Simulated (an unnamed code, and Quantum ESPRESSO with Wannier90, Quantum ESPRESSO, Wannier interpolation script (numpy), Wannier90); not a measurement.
## MnGa in the unnamed code and in Quantum ESPRESSO with Wannier90

The same cell of MnGa goes through two programs. Which numbers are robust?

Program: unnamed code, and Quantum ESPRESSO with Wannier90. Level of theory: PBE, plane waves, spinors with spin–orbit coupling; Wannier interpolation. Results are calculated unless marked as measured.

### Step 1. The structure

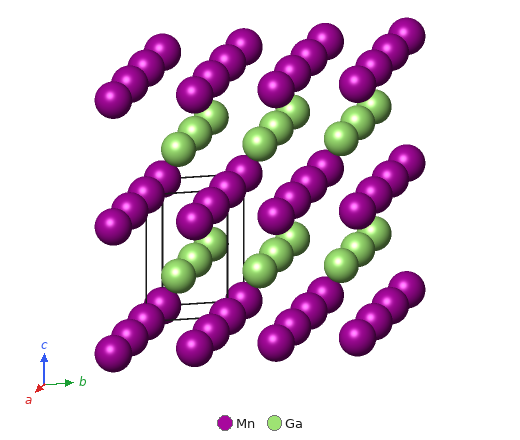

The starting structure, seen slightly off an axis (manganese purple, gallium green). 3×3×2 cells are drawn. Some periodic images of atoms are drawn too.

The cell is taken from the Materials Project. The cell comes from a database of computed structures and need not be a phase that has been made.

### Step 2. Self-consistent run, the unnamed code

Without spin–orbit coupling the anomalous Hall conductivity of a collinear magnet vanishes, so the run uses two-component states. It also sets the energy scale for the windows of the Wannier step. With the coupling on, the direction of the moments lowers the symmetry and decides which components may be finite. A path through the zone is solved too, as a test for the model.

Starting order: parallel moments, majority spin along (0.00, 0.00, 1.00).

Input file input.yaml:

```yaml
crystal:
  lattice:
    - [2.7474042958, 0.0, 0.0]
    - [-1.3737021479, 2.3793219146, 0.0]
    - [0.0, 0.0, 4.118838]
  atoms:
    - { symbol: Mn, position: [0.0, 0.0, 0.0], spin: 3.5, spin_axis: [0.0, 0.0, 1.0] }
    - { symbol: Ga, position: [0.33333333, 0.66666667, 0.5] }
kpoints:
  mp_grid: { grid: [9, 9, 5] }
  band_path:
    path:
      - [0.0, 0.0, 0.0]
      - [0.5, 0.0, 0.0]
      - [0.3333333333, 0.3333333333, 0.0]
      - [0.0, 0.0, 0.0]
      - [0.0, 0.0, 0.5]
      - [0.5, 0.0, 0.5]
    npoints: 15
scf:
  occupations: { method: fermi_dirac, width: 0.05 }
  n_extra_bands: 18
  max_iter: 120
hamiltonian:
  xc: pbe
  pseudopotentials: { kind: nc_fr }
magnetization:
  noncollinear: true
  spin_orbit: true
basis:
  ecutwfc: 1040.0
output:
  write_bands: true
  eigenvalues: true
checkpoint:
  write: ck
```

Launch:

```sh
$ dft run input.yaml --threads 2 --pin off --max-ram 6144MiB --backend cpu --events-out ev --progress --plain --runs-dir out
```

Numbers of over 12 decimals in the logs are rounded to 6 here.

Output:

```text
Warning: basis.ecutwfc = 1040 eV is below the records' recommended 1306.14654 eV, and the density's cutoff is lower with it unless basis.ecutrho_ratio is high enough to keep the records' density cutoff: compare with a run at a higher cutoff
scf.n_extra_bands = 18 over 28 filled bands (N_el = 28.0): the run solves 46 bands
Engine: dft, aarch64-unknown-linux-gnu
Pseudopotentials: kind: nc_fr
[...]
k-point 0: bands = [... 24 lower, 14.3642, 14.4545, 15.0774, 15.1264, 16.3390, 16.4210, 17.7582, 17.8094, ... 14 higher]
  k-point 1: bands = [... 24 lower, 14.4697, 14.8690, 15.0665, 15.1067, 16.3600, 16.4428, 17.7291, 17.7783, ... 14 higher]
  k-point 2: bands = [... 24 lower, 14.4936, 15.0170, 15.0765, 15.2381, 16.3927, 16.4770, 17.6822, 17.7306, ... 14 higher]
  k-point 56: bands = [... 24 lower, 14.1792, 14.3977, 14.5772, 15.4535, 15.7488, 17.0473, 17.6042, 17.6603, ... 14 higher]
[key lines of the parts left out:]
SCF converged after 17 iterations
Magnetization: |M| = 2.1002 μB,  M = (-0.0000, +0.0000, +2.1002) μB
Free energy (F): -5044.009182 eV
Fermi energy:    15.911889 eV
```

It took 77 s on 2 threads of Arm Neoverse V1, shared host; peak memory 0.62 GiB; 2.5 min of CPU time.

Read from the output:

```yaml
fermi_energy: 15.91 eV
magnetization: 2.100 μB
```

The run ends ferromagnetic, in the typed pattern.

The cutoff lies under the one recommended for these potentials, to save time; total energies need not be converged at it.

### Step 3. Overlaps and projections

Hall sums need up to millions of k-points, far too many to solve directly. Wannier functions carry the Hamiltonian from a coarse mesh to any point. States in the frozen window are kept exactly on the mesh, and the wide outer window gives the s and p orbitals states to project on.

Trial orbitals: Mn 4s, Mn 4p, Mn 3d, Ga 4s and Ga 4p (26 spinor functions). The windows are counted from the Fermi energy of the run before: outer to 44.0 eV above it, frozen to 3.0 eV.

input.yaml, the sections that differ from step 2:

```yaml
kpoints:
  mp_grid: { grid: [9, 9, 5] }
checkpoint:
  read: ck
  post_process_only: true
output:
  wannier:
    kmesh: [6, 6, 4]
    projections:
      - { species: Mn, l: s, shell: 4 }
      - { species: Mn, l: p, shell: 4 }
      - { species: Mn, l: d, shell: 3 }
      - { species: Ga, l: s, shell: 4 }
      - { species: Ga, l: p, shell: 4 }
    seedname: w
    disentanglement:
      window: [4.47, 59.87]
      frozen_window: [4.47, 18.91]
      conv_tol: 1.0e-07
      mix: 1.0
    minimise: true
    conv_tol: 1.0e-05
    max_iter: 1500
    write_tb: true
    ahc: { kmesh: [18, 18, 12], sigma_tolerance_s_per_cm: 50.0 }
# crystal, scf, hamiltonian, magnetization, basis: as in step 2
```

Output:

```text
[...]
Mn: the file doesn't list 4p, so it is added from the neutral free atom
[...]
Crystal: 2 atoms, lattice volume = 26.925 Å³
Basis set: ecut = 1040 eV, 2031 PW (Γ)
Bands: 46, of which v1, the nominal top of the filled ones, is band 28 counted from 1 (27 counted from 0)
Symmetry: 6 space group operations + 6 with time reversal
[...]
k-points: 57 of 405 (time reversal used)
[...]
WARN: <dir> 1182 periodic images of 1158 elements of H(R) lie 4.88e-4 to 1.95e-3 Å beyond their element's nearest image, near the 9.77e-4 Å window within which an element is shared among its images; whether they share it moves the interpolated H(k) by 2.8e-2 eV (Frobenius norm, root mean square over the Brillouin zone); at the model's own mesh points H(k) does not change
[key lines of the parts left out:]
Magnetization: |M| = 2.1002 μB,  M = (-0.0000, -0.0000, +2.1002) μB
Free energy (F): -5044.009182 eV
Fermi energy:    15.911889 eV
```

Run time: 3.3 min. Hardware: 2 threads; peak memory 1.4 GiB; 6.4 min of CPU time.

Read from the output:

| Item | Value |
| --- | --- |
| gauge-invariant spread | 18.71 Å² |
| total spread | 23.92 Å² |
| line searches of the spread | 66 |
| subspace iterations | 370 |
| mean miss of frozen states between mesh points | 0.01367 eV |

The run warns that some states missed the solver's threshold; the test on the path below shows whether that reached the model.

### Step 4. Sums over the zone

Now the model is summed over the zone. Several meshes show the convergence; the finer ones use the symmetry of the state to skip equivalent points.

A script picks the subspace from the projections, lowers the spread by a short descent, and takes spin and orbital operators from the orthonormalised projections. Pairs of states closer than 0.02 eV are damped in the spin and orbital sums (the key broadening serves the optics alone). Meshes are rounded to multiples of the Wannier mesh, and the results are averaged over the point group, which imposes its zeros and equalities. The tops of the windows are set anew from the energies on the Wannier mesh. Vectors are given as (σ_yz, σ_zx, σ_xy). The axis is that of the majority spin, which the programs print as a positive magnetization (up less down electrons); the magnetic moment of electrons points against their spin, so papers that count along it give the other sign.

Input file berry.in:

```
seed = w
model = projections
fermi_energy = 15.91189
temperature = 100
threads = 2
electrons = 10
moments = -0.000 0.000 2.081  -0.000 0.000 -0.051
meshes = 24 24 16  54 54 36  84 84 56
reduce_mesh = true
outer_window = 4.47 59.00
frozen_window = 4.47 18.91
subspace_iterations = 15
spread_steps = 150
start = atomic
broadening = 0.05
plane = -0.0 -0.5 -0.5  0 1 0  0 0 1
plane_points = 61
node_window = 0.2
node_mesh = 14
tight_binding_limit = true
bands_file = bands.tsv
path = 0 0 0  0.5 -0 0  0.33333333 0.33333333 0  0 0 0  0 0 0.5  0.5 -0 0.5
check_window = 1.5
```

Launch:

```sh
$ python berry.py berry.in
```

Output:

```text
Wannier interpolation of Berry-phase quantities

 bands 84, functions 26, k-points 144 (6 6 4), neighbours 8
 states in the outer window: 48 to 65; frozen: 13 to 16
 subspace: Omega_I = 18.7960 A^2 after 15 iterations; least singular value of the projections 1.03e-01; spread descent 150 steps; share on the trial orbitals 0.9878
 total spread 25.0409 A^2
   n      centre (A)                     spread (A^2)
   1    0.3700    0.4965    0.2524     1.0170
   2   -0.3066    0.4532   -0.2615     1.0005
   3    0.0288    0.2925   -0.5237     0.9803
   4   -0.0859    0.3450    0.5013     0.9864
   5   -0.6005    0.2366    0.1383     1.0780
   6    0.6162    0.2933   -0.1629     1.0119
[...]
sums are averaged over 12 operations of the point group (6 with time reversal)
 Fermi level of the model for 10 electrons at 100 K: 15.9295 eV (+18 meV from the typed one)

 bands on the path within 1.5 eV of the Fermi level: miss against the run's own, r.m.s. 12.9 meV, largest 126 meV (825 levels)
 model ready after 28 s

 anomalous Hall conductivity at the Fermi level (S/cm)
   mesh            T = 0: yz          zx          xy    |  T: yz          zx          xy       seconds   points summed
   24   24   16          0.0         0.0      -338.3  |         0.0         0.0      -328.8       6.4      9216
   54   54   36          0.0         0.0      -308.1  |         0.0         0.0      -303.3       9.5     13680
   84   84   56          0.0         0.0      -276.3  |         0.0         0.0      -296.7      31.2     46080
 mesh 24 24 16: spin Hall z:xy x:yz y:zx     -16.2      25.9     209.1; orbital    2728.1    1394.7    2078.9; Nernst   0.000   0.000  -0.005
 mesh 54 54 36: spin Hall z:xy x:yz y:zx     -20.8      14.5      96.5; orbital    2878.7    1314.8    2111.8; Nernst   0.000   0.000   0.105
 mesh 84 84 56: spin Hall z:xy x:yz y:zx     -33.5     -10.9      50.5; orbital    2779.4    1343.3    2074.4; Nernst   0.000   0.000   0.172
 without the off-diagonal position elements, mesh 54 54 36, at T:         0.0         0.0      -312.3
 largest part removed by the averaging on the shifted mesh 24 24 16 (noise of model and mesh): ahc 20, shc 92, ohc 54

 at the Fermi level, T = 100 K: states below 9.999, density of states 2.192 /eV a cell
 anomalous Nernst conductivity yz zx xy (A/(m K)):     0.000     0.000     0.172
 plasma energies xx yy zz (eV):    4.496    4.496    5.465
 spin moment of the model (muB):    0.000    0.000    2.136
 orbital moment about the atoms (muB):   0.0000   0.0000   0.0227
 spin Hall conductivity ((hbar/e) S/cm); rows current, columns field
   x         0.0        0.0        0.0
             0.0        0.0      -10.9
             0.0      -50.5        0.0
   y         0.0        0.0       10.9
             0.0        0.0        0.0
            50.5        0.0        0.0
   z         0.0      -33.5        0.0
            33.5        0.0        0.0
             0.0        0.0        0.0
 orbital (atom-centred) Hall conductivity ((hbar/e) S/cm); rows current, columns field
   x         0.0        0.0        0.0
             0.0        0.0     1343.3
             0.0    -2074.4        0.0
   y         0.0        0.0    -1343.3
             0.0        0.0        0.0
          2074.4        0.0        0.0
   z         0.0     2779.4        0.0
         -2779.4        0.0        0.0
             0.0        0.0        0.0
[...]
curvature map on 61 x 61 points: largest |Omega| x y z (A^2)       19.0      206.1       75.3

 touching points of neighbouring bands within 0.2 eV: 19 found (7 s; the search isn't exhaustive)
    k (fractional)              lower band  E-EF (eV)  Chern number
  -0.2795  -0.2831   0.1404       10       0.143 line or unresolved
  -0.4339  -0.2823   0.1317       10       0.138 line or unresolved
  -0.2848  -0.4366   0.1361       10       0.145 line or unresolved
  -0.2841  -0.2801  -0.1357       10       0.135 line or unresolved
   0.2436  -0.4894  -0.2784       10       0.008 line or unresolved
   0.2448   0.2442  -0.2779       10       0.009 line or unresolved
   0.0047  -0.3849  -0.2805       10      -0.071 line or unresolved
  -0.4902   0.2454  -0.2804       10      -0.003 line or unresolved
  -0.2809  -0.4378  -0.1403       10       0.145 line or unresolved
   0.2443  -0.4888   0.2777       10       0.010 line or unresolved
  -0.4264  -0.2856  -0.1257       10       0.136 line or unresolved
  -0.3615   0.0015  -0.2838       10      -0.160 line or unresolved
   0.2447   0.2441   0.2794       10       0.006 line or unresolved
  -0.4904   0.2437   0.2823       10      -0.011 line or unresolved
   0.3701   0.0053  -0.2824       10      -0.110 line or unresolved
   0.0027   0.3574  -0.2835       10      -0.167       +1
   0.2002   0.2009   0.4762       10       0.145       -1
  -0.3665   0.3628  -0.2830       10      -0.141 line or unresolved
   0.4935   0.4807  -0.2429       10       0.192 line or unresolved

 done after 91 s
```

Run time: 91 s. Hardware: 2 threads; peak memory 0.65 GiB; 2.5 min of CPU time.

The model follows the run's bands within 1.5 eV of the Fermi energy to 13 meV r.m.s. and 126 meV at worst, inside the 50 and 400 meV that were set as limits.

On the meshes from coarse to fine the Hall conductivity along the spin axis at 100 K reads -329, -303 and -297 S/cm. The last step changes it by about 2 %.

On the meshes from coarse to fine the spin Hall component z:xy at 100 K reads -16, -21 and -34 (hbar/e) S/cm. The last step changes it by about 38 %, so the sum is not converged.

T = 100 K, mesh [84, 84, 56]. The anomalous Hall conductivity, xy by shift of the Fermi energy, zero at the neutral filling:

| shift of the Fermi energy (eV) | anomalous Hall conductivity, xy (S/cm) |
| --- | --- |
| -1.4 | 561 |
| -1.2 | 67.7 |
| -1.0 | -130 |
| -0.8 | -493 |
| -0.6 | -85.3 |
| -0.4 | -65.8 |
| -0.2 | -215 |
| 0.0 | -297 |
| 0.2 | -299 |
| 0.4 | -877 |
| 0.6 | -683 |
| 0.8 | -184 |
| 1.0 | -182 |
| 1.2 | -246 |
| 1.4 | -239 |

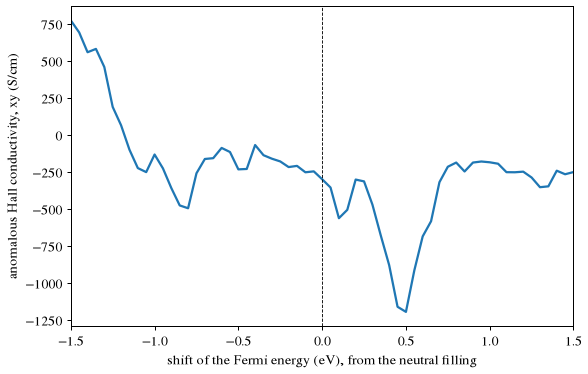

Anomalous Hall conductivity, xy against shift of the Fermi energy.

T = 100 K, mesh [84, 84, 56]. Table of spin Hall conductivity, z:xy by shift of the Fermi energy, zero at the neutral filling:

| shift of the Fermi energy (eV) | spin Hall conductivity, z:xy ((hbar/e) S/cm) |
| --- | --- |
| -1.4 | -309 |
| -1.2 | -90.7 |
| -1.0 | -71.2 |
| -0.8 | 128 |
| -0.6 | -28.5 |
| -0.4 | -50.5 |
| -0.2 | -39.8 |
| 0.0 | -33.5 |
| 0.2 | -47.4 |
| 0.4 | -150 |
| 0.6 | -39.9 |
| 0.8 | -15.2 |
| 1.0 | -7.4 |
| 1.2 | 1.20 |
| 1.4 | -19.5 |

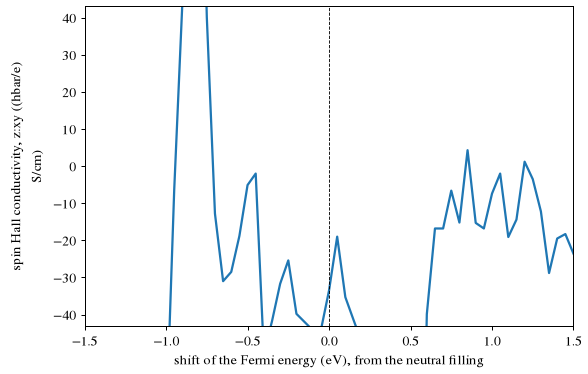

Spin Hall conductivity, z:xy, plotted against shift of the Fermi energy. Below 1 eV the curve runs off the scale.

### Step 5. Self-consistent run, Quantum ESPRESSO

The second program starts from the same cell and the same pattern of moments (typed as fractions of the valence charge, somewhat larger).

Starting order: parallel moments, majority spin along (0.00, 0.00, 1.00).

Input file scf.in:

```
&control
  calculation = 'scf', prefix = 'w', outdir = './tmp', pseudo_dir = './pseudo'
/
&system
  ibrav = 0, nat = 2, ntyp = 2
  ecutwfc = 82
  occupations = 'smearing', smearing = 'fd', degauss = 0.003675
  nbnd = 47
  noncolin = .true., lspinorb = .true.
  starting_magnetization(1) = 0.350, angle1(1) = 0.0000, angle2(1) = 0.0000
/
&electrons
  conv_thr = 1e-09, mixing_beta = 0.4, mixing_mode = 'plain', electron_maxstep = 100
/
CELL_PARAMETERS angstrom
 2.74740430 0.00000000 0.00000000
 -1.37370215 2.37932191 0.00000000
 0.00000000 0.00000000 4.11883800
ATOMIC_SPECIES
 Mn 1.0 Mn.upf
 Ga 1.0 Ga.upf
ATOMIC_POSITIONS crystal
 Mn 0.00000000 0.00000000 0.00000000
 Ga 0.33333333 0.66666667 0.50000000
K_POINTS automatic
 9 9 5 0 0 0
```

Launch:

```sh
$ OMP_NUM_THREADS=1 mpirun -n 2 pw.x -nk 2 -in scf.in > scf.out
```

Output:

```text
[excerpt: banner, timings and solver notes left out]
Program PWSCF v.7.5 starts
     bravais-lattice index     =            0
     lattice parameter (alat)  =       5.1918  a.u.
     unit-cell volume          =     181.6967 (a.u.)^3
     number of atoms/cell      =            2
     number of atomic types    =            2
     number of electrons       =        28.00
     number of Kohn-Sham states=           47
[...]
Called by *egterg:
     Called by h_psi:
     General routines
     Parallel routines
=------------------------------------------------------------------------------=
   JOB DONE.
=------------------------------------------------------------------------------=
=------------------------------------------------------------------------------=
   JOB DONE.
=------------------------------------------------------------------------------=
[key lines of the parts left out:]
total magnetization       =    -0.00     0.00     2.09 Bohr mag/cell
!    total energy              =    -370.73229955 Ry
the Fermi energy is    15.9115 ev
convergence has been achieved in  18 iterations
```

Read from the output:

```yaml
fermi_energy: 15.91 eV
magnetization: 0, 0, 2.09 μB
absolute_magnetization: 2.43 μB
```

The run ends ferromagnetic, in the typed pattern.

### Step 6. Non-self-consistent run

This interface needs every point of a uniform mesh, without symmetry, and many empty states for the outer window.

Input file nscf.in:

```
&control
  calculation = 'nscf', prefix = 'w', outdir = './tmp', pseudo_dir = './pseudo', verbosity = 'low'
/
&system
  ibrav = 0, nat = 2, ntyp = 2
  ecutwfc = 82
  occupations = 'smearing', smearing = 'fd', degauss = 0.003675
  nbnd = 72
  noncolin = .true., lspinorb = .true.
  starting_magnetization(1) = 0.350, angle1(1) = 0.0000, angle2(1) = 0.0000
  nosym = .true., noinv = .true.
/
&electrons
  conv_thr = 1e-09, mixing_beta = 0.4, mixing_mode = 'plain', electron_maxstep = 100, diago_full_acc = .true.
/
CELL_PARAMETERS angstrom
 2.74740430 0.00000000 0.00000000
 -1.37370215 2.37932191 0.00000000
 0.00000000 0.00000000 4.11883800
ATOMIC_SPECIES
 Mn 1.0 Mn.upf
 Ga 1.0 Ga.upf
ATOMIC_POSITIONS crystal
 Mn 0.00000000 0.00000000 0.00000000
 Ga 0.33333333 0.66666667 0.50000000
K_POINTS crystal
144
 0.0000000000 0.0000000000 0.0000000000 0.00694444
 0.0000000000 0.0000000000 0.2500000000 0.00694444
 0.0000000000 0.0000000000 0.5000000000 0.00694444
 ... (the rest of the uniform mesh)
```

Launch:

```sh
$ OMP_NUM_THREADS=1 mpirun -n 2 pw.x -nk 2 -in nscf.in > nscf.out
```

Output:

```text
[excerpt: banner, timings and solver notes left out]
[banner, memory and clock lines left out]
     bravais-lattice index     =            0
     lattice parameter (alat)  =       5.1918  a.u.
     unit-cell volume          =     181.6967 (a.u.)^3
     number of atoms/cell      =            2
     number of atomic types    =            2
     number of electrons       =        28.00
     number of Kohn-Sham states=           72
     kinetic-energy cutoff     =      82.0000  Ry
     charge density cutoff     =     328.0000  Ry
[...]
new r_m :   0.3903 (alat units)  2.0263 (a.u.) for type    2
     The potential is recalculated from file :
     ./tmp/w.save/charge-density
     Starting wfcs are   38 randomized atomic wfcs +   34 random wfcs
     Band Structure Calculation
     End of band structure calculation
     Number of k-points >= 100: set verbosity='high' to print the bands.
     the Fermi energy is    15.9741 ev
     (compare with:    15.9115 eV, computed in scf)
     XML data file, pseudopotentials, collected wavefunctions
```

### Step 7. The interface to Wannier90

Overlaps between neighbouring points give spreads and the position operator; the spin matrices serve the spin current.

Input file pw2wan.in:

```
&inputpp
  outdir = './tmp', prefix = 'w', seedname = 'w'
  write_mmn = .true., write_amn = .true., write_spn = .true., spn_formatted = .true.
/
```

Launch:

```sh
$ OMP_NUM_THREADS=1 mpirun -n 2 pw2wannier90.x -in pw2wan.in > pw2wannier90.out
```

Output:

```text
[excerpt: banner, timings and solver notes left out]
[banner, memory and clock lines left out]
     Reading nscf_save data
     ./tmp/w.save/
     IMPORTANT: XC functional enforced from input :
     Exchange-correlation= PBE
                           (   1   4   3   4   0   0   0)
     Any further DFT definition will be discarded
     Please, verify this is what you really want
     Reading collected, re-writing distributed wavefunctions
      Spin CASE ( non-collinear )
  Wannier mode is: standalone
  -----------------
  *** Reading nnkp
  -----------------
[...]
0.000000    0.000000    0.000000  1  1  1    1.000000
[... cut ...]
  *** Compute  A projections
  Number of local k points =      144
  AMN calculated
  ---------------
  *** Compute  M
  ---------------
  Number of local k points =      144
  MMN calculated
  ------------------
  *** Compute  Spin
  ------------------
  Number of local k points =      144
  SPIN calculated
  *** Orbital terms are not computed
  *** SHC terms are not computed
  ----------------
  *** Write bands
  ----------------
  *** Plot info is not printed
  *** Parity info is not printed
  ------------
  *** Stop pp
  ------------
     Internal routines:
     Internal routines:
```

(Part 1 of 2 ends here.)

[Logs and program files are shortened in this print: banners, set-up blocks, solver, clock and traceback lines can be left out without a mark of their own.]

[Logs are printed without paths, hosts, clocks, repeated set-up lines and the standing remarks that a program may print on its own settings, such as how far it seeks lower states.]

[Hosts, paths, dates, database ids (printed as entryN), source tags and the programs' standing remarks are cut or masked in the printed files.]

[Where a cell is said to come from a database of computed structures, the database is the Materials Project.]

[Lattice constants of own cells that a recipe calls measured were typed without a cited source.]
